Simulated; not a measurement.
# Single-point calculation, with input and output: InSe

InSe (R3m, 4 atoms in the cell), computed with DFT PBE+D3(BJ), scalar-relativistic, plane waves, PAW, PAW set soft_1, no spin polarisation.

The structure derives from an entry of the Crystallography Open Database. Figures and captions count atoms from 1; the log counts them from 0 in places.

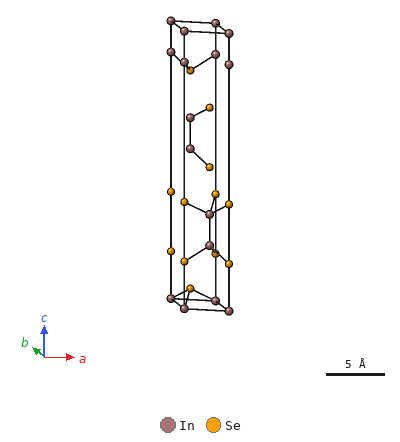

The structure as given in the input (ball-and-stick view of the cell 3 times as large as that of the calculation, set on its symmetry axes, seen slightly off an axis). An atom can appear more than once, as a periodic image. Near neighbours in the periodic cell (some may lie outside the picture): In has 1 In at 2.80 Å and 3 Se at 2.64 Å; Se has 3 In at 2.64 Å.

### Input file
```yaml
crystal:
  lattice:
    - [1.9999996503, 1.1547003365, 8.31667]
    - [-1.9999996503, 1.1547003365, 8.31667]
    - [0.0, -2.309400673, 8.31667]
  atoms:
    - { symbol: In, position: [0.0, 0.0, 0.0] }
    - { symbol: In, position: [0.1122, 0.1122, 0.1122] }
    - { symbol: Se, position: [0.6155, 0.6155, 0.6155] }
    - { symbol: Se, position: [0.83, 0.83, 0.83] }
basis:
  ecutwfc: 420
kpoints:
  mp_grid: { grid: [6, 6, 6] }
hamiltonian:
  xc: pbe
  pseudopotentials: { kind: paw, paw: { folder: soft_1 } }
  dispersion: d3bj
scf:
  occupations: { method: gaussian, width: 0.1 }
output:
  forces: true
  stress: true
  eigenvalues: true
```

Hardware: 1 thread of AMD EPYC (Zen 3), 189 GiB of memory available, shared host.

Run as:
```bash
dft run input.yaml --threads 1 --pin off --max-ram 3072MiB --backend cpu --events-out ev --progress --plain --runs-dir out
```

### The program's output
```
basis.fft_grid_basis auto: the FFT boxes are laid along the combinations [[1, 0, -1], [0, 1, -1], [0, 0, 1]] of the cell's own vectors, 4.000, 4.000 and 8.631 Å long. The dense box has 27×27×60 points. Along the cell's own vectors, as sized, it would have 60×60×60, 4.94 times as many. Of the 6 symmetry operations that the crystal satisfies within crystal.symmetry.tolerance (time reversal apart; of a slab, those that keep its plane) the dense box along the cell's own vectors carries 6, and the one as laid loses 4 of those. basis.fft_grid_basis: typed keeps the cell's own vectors: state it where this run's energies or levels are differenced outside the engine with another run's, or held beside a run that keeps those vectors.
Engine: dft, x86_64-unknown-linux-gnu
Pseudopotentials: kind: paw
Pseudopotential: In, paw, valence charge 13, recommended cutoff 420 eV (normal), [file]
Pseudopotential: Se, paw, valence charge 16, recommended cutoff 420 eV (normal), [file]
Functional definition: PBE
  parameter kappa = 0.804
  parameter beta = 0.06672455060314922
  exchange = pbe_x(kappa = kappa, mu = beta*pi^2/3)
  correlation = pbe_c(beta = beta)
Crystal: 4 atoms, lattice volume = 115.239 Å³
Basis set: ecut = 420 eV, 2283 PW (Γ), FFT grids on a1−a3, a2−a3, a3, exchange–correlation on 54×54×120 points (8 copies of the dense FFT grid, shifted against one another)
Bands: 35, of which v1, the nominal top of the filled ones, is band 29 counted from 1 (28 counted from 0)
Symmetry: 6 space group operations
Space group: R3m (ITA 160), of the structure as read, at distance tolerance 4.9e-5 Å
k-points: 32 of 216 (time reversal used)
Non-local potential: In, projectors of the file, l = 0: 2, l = 1: 2, l = 2: 2, l = 3: 1
Non-local potential: Se, projectors of the file, l = 0: 2, l = 1: 2, l = 2: 3, l = 3: 1
PAW form: soft (Blöchl's): semilocal exchange-correlation on the pseudo side does not see the compensation charge
PAW one-centre angular grid: In, 590 points (default); XC on 64 Gauss nodes
PAW one-centre angular grid: Se, 590 points (default); XC on 64 Gauss nodes
Initial density: superposition of atomic densities (chi_scale 0.1, normalization cell, long waves kept (reshape's long-wave potential 0.68 eV rms))
Initial wavefunctions: pseudopotential atomic-orbital guess
Functional: x = pbe(κ = 0.804, μ = 0.2195149727645171), c = pbe(β = 0.06672455060314922)
SCF iter   1: F=—  HF=-22139.811234 eV  |F-HF|=—  |Δ(HF+E_count)|=         —  Δρ=4.98e-2  dr2=1.46e1  ethr=3.10e-3  ⟨swp⟩=6.4  Hψ=4791  notcnv=0
preconditioner: auto → Resta (q_TF=auto, 2.433 Å⁻¹)  ε∞=3.1  [insulator: Δε(μ)=0.150 eV  Ē_g=14.610 eV  σ=0.100 eV  W_gap=0.71  n_scr=30 (ndim 8)  ℏωp=21.3 eV  f_vac=0.023  D(μ)=0.06/eV (n_scr^D=0)  ε∞_Penn≈3.1]
SCF iter   2: F=—  HF=-22137.381798 eV  |F-HF|=—  |Δ(HF+E_count)|=    2.43e0  Δρ=1.98e-2  dr2=4.81e-1  ethr=3.10e-3  ⟨swp⟩=4.5  Hψ=2404  notcnv=0  defer=37
SCF iter   3: F=—  HF=-22137.252103 eV  |F-HF|=—  |Δ(HF+E_count)|=   1.30e-1  Δρ=1.14e-2  dr2=1.20e-1  ethr=8.29e-4  ⟨swp⟩=2.9  Hψ=2344  notcnv=0  defer=31
automatic band count: iteration 3 solves 34 bands in place of 35: the levels show a gap, and the empty bands left out lie too high to hold charge; the band table lists the bands solved (type scf.n_extra_bands for more)
SCF iter   4: F=—  HF=-22137.225078 eV  |F-HF|=—  |Δ(HF+E_count)|=   2.70e-2  Δρ=1.62e-3  dr2=6.45e-3  ethr=2.08e-4  ⟨swp⟩=3.0  Hψ=2114  notcnv=0  defer=31
SCF iter   5: F=—  HF=-22137.223376 eV  |F-HF|=—  |Δ(HF+E_count)|=   1.70e-3  Δρ=8.37e-4  dr2=1.04e-3  ethr=1.11e-5  ⟨swp⟩=2.0  Hψ=1985  notcnv=0  defer=31
SCF iter   6: F=—  HF=-22137.224302 eV  |F-HF|=—  |Δ(HF+E_count)|=   9.26e-4  Δρ=1.95e-4  dr2=1.66e-4  ethr=1.80e-6  ⟨swp⟩=2.0  Hψ=1322  notcnv=0  defer=31
SCF iter   7: F=—  HF=-22137.224350 eV  |F-HF|=—  |Δ(HF+E_count)|=   4.81e-5  Δρ=4.80e-5  dr2=6.75e-6  ethr=2.87e-7  ⟨swp⟩=2.0  Hψ=1290  notcnv=0  defer=31
SCF iter   8: F=—  HF=-22137.224362 eV  |F-HF|=—  |Δ(HF+E_count)|=   1.15e-5  Δρ=1.84e-5  dr2=5.89e-7  ethr=1.16e-8  ⟨swp⟩=2.0  Hψ=1686  notcnv=0  defer=31
SCF iter   9: F=—  HF=-22137.224362 eV  |F-HF|=—  |Δ(HF+E_count)|=   3.58e-7  Δρ=6.53e-6  dr2=1.42e-7  ethr=1.72e-10  ⟨swp⟩=10.2  Hψ=5393  notcnv=0
SCF iter  10: F=-22137.224362 eV  HF=-22137.224362 eV  |F-HF|=5.46e-11  |Δ(HF+E_count)|=   2.48e-8  Δρ=2.56e-6  dr2=1.00e-8  ethr=1.72e-10  ⟨swp⟩=4.1  Hψ=4016  notcnv=0
SCF 1 converged in 10 iterations: F = -22137.224362 eV  dr2 = 1.00e-8
  greatest PAW one-centre occupation: 1.000 electrons in one spin orbital (limit 2), on the Se atom at site 3 (counted from 0), in its partial waves of l = 2
```

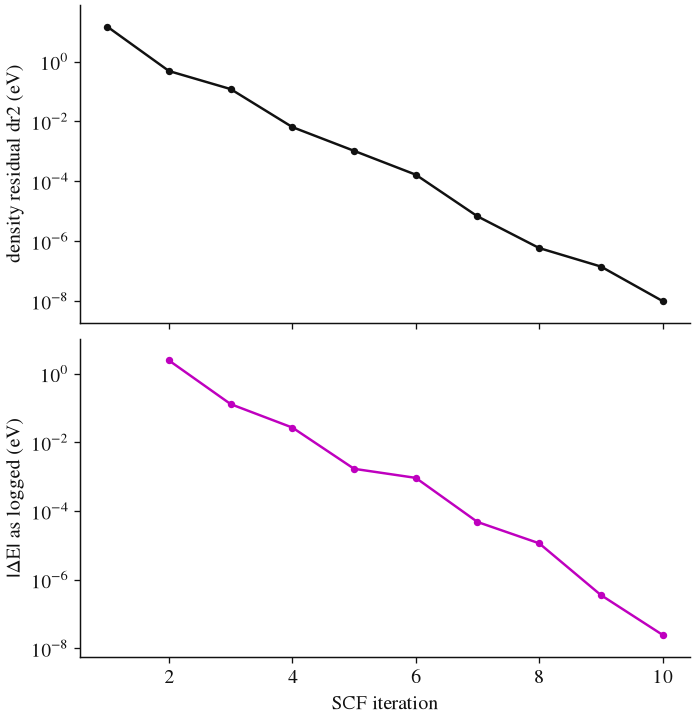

Convergence of the self-consistent field: density residual dr2 and size of the energy change against the SCF iteration. The residual falls at every step.

```
SCF converged after 10 iterations
Free energy (F): -22137.224362 eV
Harris-Foulkes:  -22137.224362 eV  (|F-HF|=5.46e-11)
Internal energy: -22137.224351 eV  (E = F + TS)
E sigma→0 (E₀):  -22137.224356 eV
Entropy (-TS):   -0.000011 eV (-0.003 meV/atom)
Fermi energy:    7.565636 eV
--- Per-component energies (eV) ---
  E_band       = -910.317833
  E_kinetic    = 658.949969
  E_local      = -8169.552671  (includes V_loc(G=0)·N_el)
  E_nonlocal   = -54.431768
  E_hartree    = 3972.809982
  E_xc         = -456.056829
  E_vxc        = -359.448611  (∫ρ·V_xc dr)
  E_paw        = -12679.285593  (= ΣΔE_a)
  E_vpaw       = -931.455961  (= ΣTr[D̂ρ^β])
  E_aug_tail   = -0.000443  (compensation charges beyond the density's cutoff)
  E_ewald      = -5408.437017
  E_disp       = -1.219981  (pairwise vdW)
  E_smearing   = -0.000011  (= −TS)
  E_closure    = 0.000000  (closes the sum)
  Σ components = -22137.224362   (vs F -22137.224362, Δ=0.00e0)
--- Forces (eV/Å), atoms counted from 1 ---
  atom   1  In     0.00000000    -0.00000000     0.22216197
  atom   2  In     0.00000000     0.00000000    -0.21497756
  atom   3  Se     0.00000000     0.00000000    -0.18414050
  atom   4  Se     0.00000000    -0.00000000     0.17693230
  max |Σ_I F_I| component: 2.38e-5 eV/Å
--- Stress (GPa, compression-positive) ---
        1.359040       0.000000       0.000000
        0.000000       1.359040      -0.000000
        0.000000      -0.000000       0.505917
  P = ⅓ Tr σ = 1.0747 GPa (10.747 kbar)
--- Band table (eV; the first three rows and the last of 32) ---
  k-point 0: bands = ["-40.1398", "-40.1398", "-40.1385", "-40.1385", "-40.1134", "-40.1134", "-40.1131", "-40.1131", "-40.1038", "-40.1032", "-7.4719", "-7.2898", "-7.2898", "-7.2102", "-7.2102", "-7.1944", "-7.1944", "-7.0196", "-7.0196", "-7.0081", "-6.2598", "-5.7974", "0.9645", "3.9323", "5.7588", "6.0055", "6.0055", "6.1376", "6.1376", "9.1246", "9.4562", "11.7132", "11.7132", "12.4743"]
  k-point 1: bands = ["-40.1398", "-40.1397", "-40.1385", "-40.1384", "-40.1134", "-40.1134", "-40.1131", "-40.1131", "-40.1038", "-40.1031", "-7.4824", "-7.3770", "-7.3132", "-7.2855", "-7.2016", "-7.1909", "-7.1808", "-7.0607", "-7.0218", "-6.9348", "-5.9596", "-5.5509", "1.1609", "3.3969", "4.5927", "5.5312", "5.6812", "5.8627", "6.2676", "9.4947", "10.0851", "11.0634", "11.8791", "11.9404"]
  k-point 2: bands = ["-40.1397", "-40.1395", "-40.1385", "-40.1383", "-40.1134", "-40.1134", "-40.1132", "-40.1131", "-40.1037", "-40.1031", "-7.5748", "-7.4586", "-7.4105", "-7.2838", "-7.2160", "-7.1528", "-7.1457", "-7.0801", "-7.0255", "-6.8773", "-5.3417", "-5.0444", "1.2438", "2.2863", "3.4505", "5.1763", "5.2609", "5.3555", "6.1112", "8.8454", "9.3905", "11.0950", "11.5937", "12.1210"]
  k-point 31: bands = ["-40.1398", "-40.1398", "-40.1385", "-40.1385", "-40.1134", "-40.1134", "-40.1131", "-40.1131", "-40.1038", "-40.1032", "-7.4718", "-7.2901", "-7.2901", "-7.2100", "-7.2100", "-7.1945", "-7.1945", "-7.0194", "-7.0194", "-7.0187", "-6.1166", "-5.9497", "1.3574", "2.9432", "5.9365", "5.9365", "6.2147", "6.2147", "7.3693", "7.7620", "9.5280", "11.6162", "11.6162", "12.9695"]
```

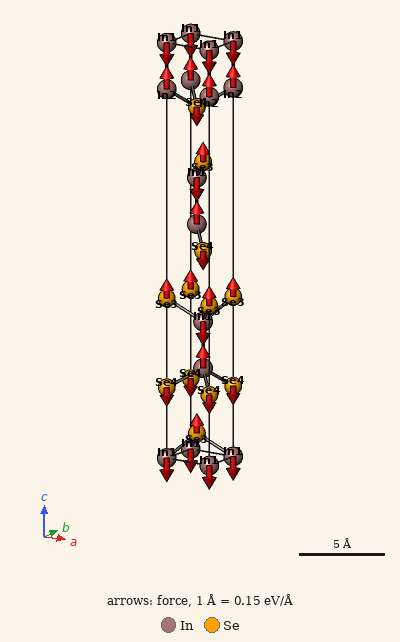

Forces on the atoms as red arrows (ball-and-stick view of the cell 3 times as large as that of the calculation, set on its symmetry axes, seen slightly off an axis; atoms are numbered from 1 in the order of the input). The largest act on In1 (0.22 eV/Å); In2 (0.21 eV/Å); Se3 (0.18 eV/Å); Se4 (0.18 eV/Å). The geometry is not a stationary point of this energy.

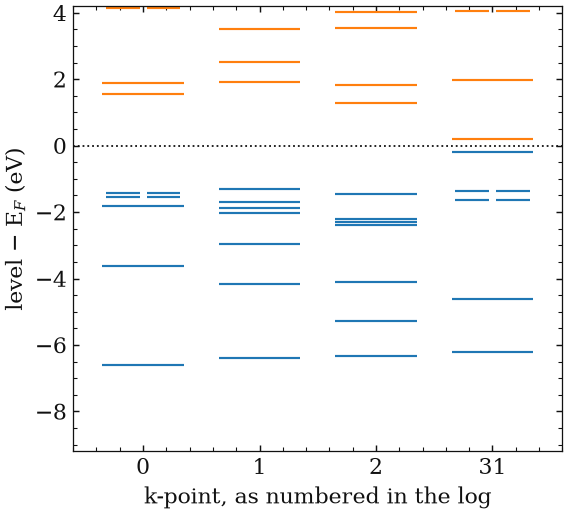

Kohn–Sham levels near the Fermi level (dotted) at the few k-points that the log prints; levels within 0.02 eV of each other stand side by side. Among these points the highest filled and lowest empty levels are 0.39 eV apart, which is the gap on the mesh.

### Summary

```tsv
quantity	value
outcome	converged
space group (tolerance 0.01 Å)	R3m (160)
electrons treated	58
free energy	−22137.2244 eV
Fermi energy	7.566 eV
gap on the k-point mesh	0.39 eV
pressure	1.07 GPa
largest force (length of the vector)	0.222 eV/Å
wall time	20 s
peak memory	0.4 GiB
```
